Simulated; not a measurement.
**SnSe: convergence and level of theory in optics**

How far do the settings move the optical read-outs of SnSe? The cell comes from an older database entry, whose edges can differ from later determinations, mostly by under a per cent.

Main program and level: unnamed code; DFT, PBE, plane-wave PAW, default files, scalar-relativistic, independent-particle optical response without local fields.

The database entry behind the starting cell differs from later determinations by our own check (an axis about 0.9 % long against later determinations), so it need not match the best structure at ambient conditions.

### 1. The starting structure

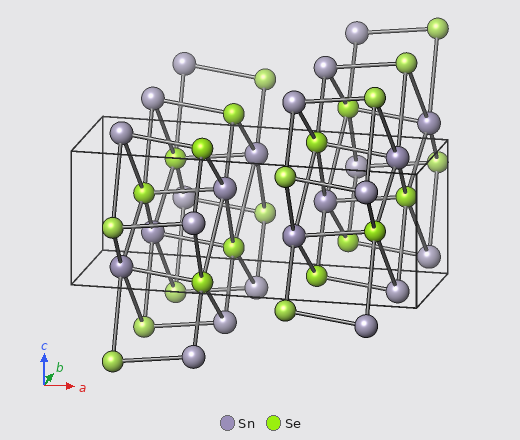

The starting structure, seen slightly off an axis (tin purple, selenium green). 1×2×1 cells are drawn. Some periodic images of atoms are drawn too.

### 2. Spectrum

The spectrum is a sum over vertical transitions between filled and empty bands at the fixed density, so many empty bands are needed.

Contents of input.yaml:

```yaml
crystal:
  lattice:
    - [11.42, 0.0, 0.0]
    - [0.0, 4.19, 0.0]
    - [0.0, 0.0, 4.46]
  atoms:
    - { symbol: Sn, position: [0.877, 0.75, 0.909] }
    - { symbol: Sn, position: [0.623, 0.25, 0.409] }
    - { symbol: Sn, position: [0.377, 0.75, 0.591] }
    - { symbol: Sn, position: [0.123, 0.25, 0.091] }
    - { symbol: Se, position: [0.643, 0.75, 0.984] }
    - { symbol: Se, position: [0.857, 0.25, 0.484] }
    - { symbol: Se, position: [0.143, 0.75, 0.516] }
    - { symbol: Se, position: [0.357, 0.25, 0.016] }
kpoints:
  mp_grid: { grid: [2, 5, 5] }
scf:
  occupations: { method: fixed }
hamiltonian:
  xc: pbe
  pseudopotentials: { kind: paw }
output:
  optics:
    e_range: [0, 20]
    de: 0.05
    sigma: 0.1
    nscf_kmesh: { grid: [4, 6, 6] }
    bands: { spectra_wanted_up_to: 20 }
```

Command:

```
$ dft run input.yaml --threads 4 --pin off --max-ram 8192MiB --backend cpu --events-out ev --progress --plain --runs-dir out
```

Numbers of over 12 decimals in the logs are rounded to 6 here.

What it wrote:

```text
[...]
Crystal: 8 atoms, lattice volume = 213.410 Å³
Basis set: ecut = 420 eV, 4163 PW (Γ)
Bands: 72, of which v1, the nominal top of the filled ones, is band 60 counted from 1 (59 counted from 0)
[...]
Space group: Pnma (ITA 62), of the structure as read, at distance tolerance 6.0e-5 Å
k-points: 18 of 50
[...]
preconditioner: auto → Resta (q_TF=auto, 2.479 Å⁻¹)  ε∞=2.8  [insulator: Δε(μ)=0.871 eV  Ē_g=16.748 eV  n_scr=56 (ndim 8)  ℏωp=22.7 eV  f_vac=0.001  ε∞_Penn≈2.8]
[...]
SCF 1 converged in 10 iterations: F = -45976.534663 eV  dr2 = 2.60e-12
[...]
SCF converged after 10 iterations
Free energy (F): -45976.534663 eV
[...]
Fermi energy:    8.958617 eV
[...]
(head of the table of spectra)
# eps_inf(xx yy zz) = 18.237730 23.967783 21.744886
# eps_inf_bands = all
# eps_inf_summed_bands(xx yy zz) = 18.172826 23.902662 21.679993
# eps_inf_completed(xx yy zz) = 18.237730 23.967783 21.744886
# k_sum = mesh_cells
# eps2_relative_error = 0.0012
# eps_inf_relative_error = 0.0037
# f_sum_n_eff(xx yy zz) = 63.386628 63.386352 63.495617 of n_electrons = 120.000000
# f_sum_n_eff_momentum_only(xx yy zz) = 45.111793 45.245358 45.219665
# n_bands = 167
# n_bands_set_by = photon_energy
# valid_up_to_ev = 29.501569
# evaluated_top_ev = 79.000000
# all_electron_strengths = true
# band_completion = completed
# lanczos_steps = 6
# wanted_up_to_ev = 20.000000
# change_inside_cells = 0.0010 (estimated)
```

Run time: 6.8 min. Hardware: 4 threads of Arm Neoverse V1, shared host; peak memory 4 GiB.

Read-outs, printed or worked out from the files:

| Item | Value |
| --- | --- |
| electronic dielectric constant ε∞, mean over x, y and z (by symmetry where fewer were run) | 21.32 |
| absorption onset, first axis (α over 10⁴ cm⁻¹, or the direct gap if that lies higher) | 1.121 eV |
| main peak of Im epsilon, first axis | 1.949 eV |
| centre of weight of the strongest loss peak in the window | 16.16 eV |
| photocurrent from vertical transitions in a film 500 nm thick on a perfect mirror (two passes), AM1.5G, no front reflection, all carriers collected | 55.81 mA/cm² |
| least direct gap on the mesh | 0.7155 eV |
| bands summed | 167 |
| spectra valid up to | 29.50 eV |
| program's estimate of the k-sum error in Im epsilon | 0.12 % |
| electrons in the f-sum | 63.39 |

The Im ε has structure finer than the step of the table below, so its rows give means over 1 eV, whole bins alone (the curve runs from 0 to 20 eV). Peaks (eV: height): E ∥ x 1.9: 25.4, 3.1: 20.9; E ∥ y 2.1: 44.8; E ∥ z 2.5: 34.8.

Im ε against photon energy; means over each step:

```
photon energy (eV)  E ∥ x  E ∥ y  E ∥ z
                 1   1.58   5.34   4.77
                 2   20.6   34.3   25.7
                 3   18.1   20.7   26.5
                 4   16.7   12.1   12.0
                 5   10.9   6.63   6.10
                 6   5.50   4.82   4.22
                 7   3.51   3.37   3.10
                 8   2.97   3.12   3.38
                 9   2.70   2.41   2.46
                10   1.67   1.55   1.83
                11   1.02   1.07   1.23
                12  0.643  0.813  0.806
                13  0.511  0.598  0.613
                14  0.486  0.473  0.499
                15  0.382  0.383  0.406
                16  0.332  0.343  0.352
                17  0.259  0.306  0.305
                18  0.192  0.242  0.228
                19  0.150  0.191  0.182
```

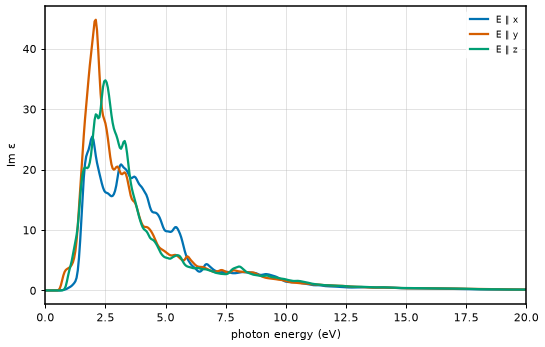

Im ε against photon energy.

### 3. Functional r2SCAN

r2SCAN is a meta-GGA; through the kinetic-energy density it tends to open gaps somewhat over a GGA.

This step: DFT, r2SCAN, plane-wave PAW, default files, scalar-relativistic, independent-particle optical response without local fields.

input.yaml: that of step 2 with these lines changed.

```diff
@@ -19,3 +19,3 @@
 hamiltonian:
-  xc: pbe
+  xc: r2scan
   pseudopotentials: { kind: paw }
```

What it wrote:

```text
[...]
Crystal: 8 atoms, lattice volume = 213.410 Å³
Basis set: ecut = 500 eV, 5395 PW (Γ), exchange–correlation on 360×128×144 points (64 copies of the dense FFT grid, shifted against one another)
Bands: 72, of which v1, the nominal top of the filled ones, is band 60 counted from 1 (59 counted from 0)
[...]
k-points: 18 of 50
[...]
SCF 1 converged in 11 iterations: F = -46070.570832 eV  dr2 = 7.23e-13
[...]
SCF converged after 11 iterations
Free energy (F): -46070.570832 eV
[...]
Fermi energy:    8.793332 eV
[...]
(head of the table of spectra)
# eps_inf(xx yy zz) = 14.802034 19.340026 17.476627
# eps_inf_bands = all
# eps_inf_summed_bands(xx yy zz) = 14.740374 19.278320 17.415108
# eps_inf_completed(xx yy zz) = 14.802034 19.340026 17.476627
# k_sum = mesh_cells
# eps2_relative_error = 0.0012
# eps_inf_relative_error = 0.0037
# f_sum_n_eff(xx yy zz) = 66.676646 66.755453 66.859314 of n_electrons = 120.000000
# f_sum_n_eff_momentum_only(xx yy zz) = 43.009604 43.137675 43.105401
# n_bands = 167
# n_bands_set_by = photon_energy
# valid_up_to_ev = 30.925134
# evaluated_top_ev = 81.300000
# all_electron_strengths = true
# band_completion = completed
# lanczos_steps = 7
# wanted_up_to_ev = 20.000000
# change_inside_cells = 0.0009 (estimated)
```

It took 10 min on 4 threads; peak memory 4.8 GiB.

Read-outs, printed or worked out from the files:

- electronic dielectric constant ε∞, mean over x, y and z (by symmetry where fewer were run): 17.21
- absorption onset, first axis (α over 10⁴ cm⁻¹, or the direct gap if that lies higher): 1.332 eV
- main peak of Im epsilon, first axis: 2.253 eV
- centre of weight of the strongest loss peak in the window: 16.72 eV
- photocurrent from vertical transitions in a film 500 nm thick on a perfect mirror (two passes), AM1.5G, no front reflection, all carriers collected: 45.30 mA/cm²
- least direct gap on the mesh: 0.9944 eV
- spectra valid up to: 30.93 eV
- electrons in the f-sum: 66.68

The Im ε, E ∥ x has structure finer than the step of the table below, so its rows give means over 1 eV, whole bins alone (the curve runs from 0 to 20 eV). Peaks (eV: height): base run 1.9: 25.4, 3.1: 20.9; functional r2SCAN 2.2: 20.5, 3.6: 19.9.

The runs together, line E ∥ x. The Im ε, E ∥ x by photon energy; means over each step:

```
photon energy (eV)  base run  functional r2SCAN
                 1      1.58              0.243
                 2      20.6               13.8
                 3      18.1               14.1
                 4      16.7               17.4
                 5      10.9               11.6
                 6      5.50               7.92
                 7      3.51               3.54
                 8      2.97               2.97
                 9      2.70               2.84
                10      1.67               2.36
                11      1.02               1.37
                12     0.643              0.845
                13     0.511              0.573
                14     0.486              0.515
                15     0.382              0.471
                16     0.332              0.374
                17     0.259              0.322
                18     0.192              0.251
                19     0.150              0.189
```

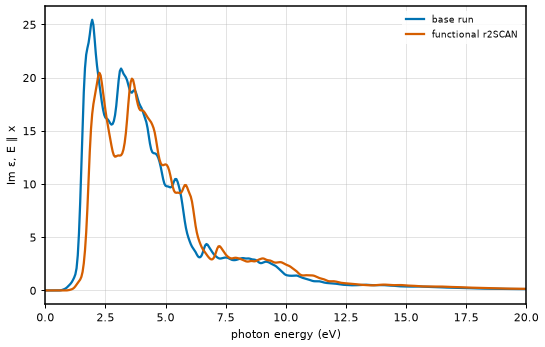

Im ε, E ∥ x against photon energy.

ε∞ goes from 21.3 to 17.2, the least direct gap goes from 0.716 to 0.994 eV, the onset goes from 1.12 to 1.33 eV and the main peak goes from 1.95 to 2.25 eV, at 1.5 times the base run's time.

### 4. Functional LDA

Another local or semilocal functional on the same cell shows how much of the result is the choice of functional.

This step: DFT, LDA, plane-wave PAW, default files, scalar-relativistic, independent-particle optical response without local fields.

input.yaml: that of step 3 with these lines changed.

```diff
@@ -19,3 +19,3 @@
 hamiltonian:
-  xc: r2scan
+  xc: lda
   pseudopotentials: { kind: paw }
```

What it wrote:

```text
[...]
Crystal: 8 atoms, lattice volume = 213.410 Å³
Basis set: ecut = 420 eV, 4163 PW (Γ)
Bands: 72, of which v1, the nominal top of the filled ones, is band 60 counted from 1 (59 counted from 0)
[...]
k-points: 18 of 50
[...]
SCF 1 converged in 10 iterations: F = -45054.473446 eV  dr2 = 1.45e-12
[...]
SCF converged after 10 iterations
Free energy (F): -45054.473446 eV
[...]
Fermi energy:    8.619558 eV
[...]
(head of the table of spectra)
# eps_inf(xx yy zz) = 19.174251 25.400116 23.132693
# eps_inf_bands = all
# eps_inf_summed_bands(xx yy zz) = 19.109325 25.334971 23.067775
# eps_inf_completed(xx yy zz) = 19.174251 25.400116 23.132693
# k_sum = mesh_cells
# eps2_relative_error = 0.0012
# eps_inf_relative_error = 0.0037
# f_sum_n_eff(xx yy zz) = 63.610929 63.604085 63.710458 of n_electrons = 120.000000
# f_sum_n_eff_momentum_only(xx yy zz) = 45.172556 45.307010 45.282671
# n_bands = 167
# n_bands_set_by = photon_energy
# valid_up_to_ev = 29.494326
# evaluated_top_ev = 79.100000
# all_electron_strengths = true
# band_completion = completed
# lanczos_steps = 6
# wanted_up_to_ev = 20.000000
# change_inside_cells = 0.0009 (estimated)
```

Wall time 7.3 min (4 threads); peak memory 4.1 GiB.

Read-outs, printed or worked out from the files:

| Quantity | Value |
| --- | --- |
| electronic dielectric constant ε∞, mean over x, y and z (by symmetry where fewer were run) | 22.57 |
| absorption onset, first axis (α over 10⁴ cm⁻¹, or the direct gap if that lies higher) | 1.095 eV |
| main peak of Im epsilon, first axis | 1.887 eV |
| centre of weight of the strongest loss peak in the window | 16.09 eV |
| photocurrent from vertical transitions in a film 500 nm thick on a perfect mirror (two passes), AM1.5G, no front reflection, all carriers collected | 57.25 mA/cm² |
| least direct gap on the mesh | 0.6683 eV |
| spectra valid up to | 29.49 eV |
| electrons in the f-sum | 63.61 |

The Im ε, E ∥ x has structure finer than the step of the table below, so its rows give means over 2 eV, whole bins alone (the curve runs from 0 to 20 eV). Peaks (eV: height): base run 1.9: 25.4, 3.1: 20.9; functional LDA 1.9: 26.6, 3.0: 21.2.

The runs together, line E ∥ x. Table of Im ε, E ∥ x by photon energy; means over each step:

```
photon energy (eV)  base run  functional LDA
                 2      15.1            16.6
                 4      16.3            16.1
                 6      6.23            5.95
                 8      2.96            2.91
                10      1.78            1.76
                12     0.665           0.655
                14     0.474           0.470
                16     0.326           0.324
                18     0.197           0.195
```

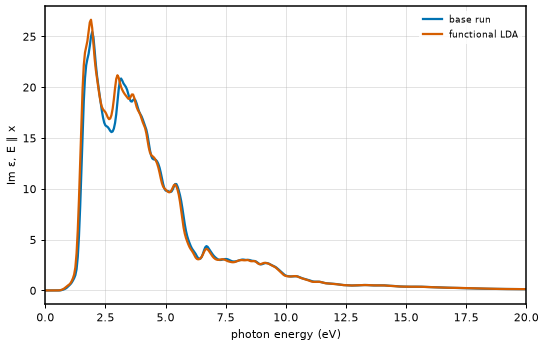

Im ε, E ∥ x, plotted against photon energy.

ε∞ goes from 21.3 to 22.6, the least direct gap goes from 0.716 to 0.668 eV, the onset goes from 1.12 to 1.09 eV and the main peak goes from 1.95 to 1.89 eV, at about the same cost.

### 5. Functional PBEsol

The geometry of step 2 again, with the functional changed.

This step: DFT, PBEsol, plane-wave PAW, default files, scalar-relativistic, independent-particle optical response without local fields.

input.yaml: that of step 4 with these lines changed.

```diff
@@ -19,3 +19,3 @@
 hamiltonian:
-  xc: lda
+  xc: pbesol
   pseudopotentials: { kind: paw }
```

Total energies of two functionals don't compare.

What it wrote:

```text
[...]
Crystal: 8 atoms, lattice volume = 213.410 Å³
Basis set: ecut = 420 eV, 4163 PW (Γ)
Bands: 72, of which v1, the nominal top of the filled ones, is band 60 counted from 1 (59 counted from 0)
[...]
k-points: 18 of 50
[...]
SCF 1 converged in 10 iterations: F = -45499.368711 eV  dr2 = 2.71e-12
[...]
SCF converged after 10 iterations
Free energy (F): -45499.368711 eV
[...]
Fermi energy:    8.816147 eV
[...]
(head of the table of spectra)
# eps_inf(xx yy zz) = 19.139017 25.336338 22.961284
# eps_inf_bands = all
# eps_inf_summed_bands(xx yy zz) = 19.073821 25.270908 22.896085
# eps_inf_completed(xx yy zz) = 19.139017 25.336338 22.961284
# k_sum = mesh_cells
# eps2_relative_error = 0.0013
# eps_inf_relative_error = 0.0037
# f_sum_n_eff(xx yy zz) = 63.349460 63.334731 63.440786 of n_electrons = 120.000000
# f_sum_n_eff_momentum_only(xx yy zz) = 45.128018 45.262279 45.237748
# n_bands = 167
# n_bands_set_by = photon_energy
# valid_up_to_ev = 29.455305
# evaluated_top_ev = 79.000000
# all_electron_strengths = true
# band_completion = completed
# lanczos_steps = 6
# wanted_up_to_ev = 20.000000
# change_inside_cells = 0.0010 (estimated)
```

The job ended after 7.3 min (4 threads; peak memory 4.1 GiB).

This step gave:

* electronic dielectric constant ε∞, mean over x, y and z (by symmetry where fewer were run): 22.48
* absorption onset, first axis (α over 10⁴ cm⁻¹, or the direct gap if that lies higher): 1.071 eV
* main peak of Im epsilon, first axis: 1.898 eV
* centre of weight of the strongest loss peak in the window: 16.10 eV
* photocurrent from vertical transitions in a film 500 nm thick on a perfect mirror (two passes), AM1.5G, no front reflection, all carriers collected: 57.61 mA/cm²
* least direct gap on the mesh: 0.6673 eV
* spectra valid up to: 29.46 eV
* program's estimate of the k-sum error in Im epsilon: 0.13 %
* electrons in the f-sum: 63.35

The Im ε, E ∥ x has structure finer than the step of the table below, so its rows give means over 1 eV, whole bins alone (the curve runs from 0 to 20 eV). Peaks (eV: height): base run 1.9: 25.4, 3.1: 20.9; functional PBEsol 1.9: 26.5, 3.1: 21.2.

The runs together, line E ∥ x. Table of Im ε, E ∥ x by photon energy; means over each step:

```
photon energy (eV)  base run  functional PBEsol
                 1      1.58               2.46
                 2      20.6               21.7
                 3      18.1               18.7
                 4      16.7               16.7
                 5      10.9               10.9
                 6      5.50               5.25
                 7      3.51               3.51
                 8      2.97               2.97
                 9      2.70               2.64
                10      1.67               1.59
                11      1.02              0.980
                12     0.643              0.622
                13     0.511              0.503
                14     0.486              0.476
                15     0.382              0.373
                16     0.332              0.324
                17     0.259              0.253
                18     0.192              0.186
                19     0.150              0.146
```

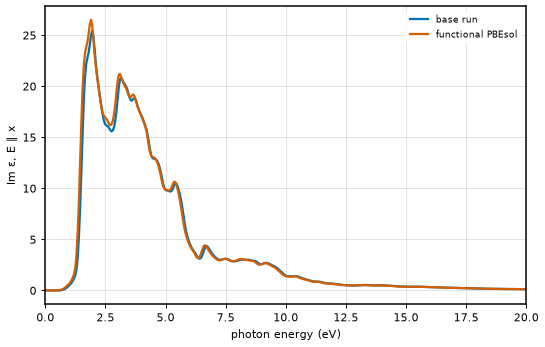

Im ε, E ∥ x against photon energy.

ε∞ goes from 21.3 to 22.5, the least direct gap goes from 0.716 to 0.667 eV, the onset goes from 1.12 to 1.07 eV and the main peak goes from 1.95 to 1.90 eV, at about the same cost.

[end of part 1 of 2]

[Logs are printed without paths, hosts, clocks, repeated set-up lines and the standing remarks that a program may print on its own settings, such as how far it seeks lower states.]

[Hosts, paths, dates, database ids (printed as entryN), source tags and the programs' standing remarks are cut or masked in the printed files.]
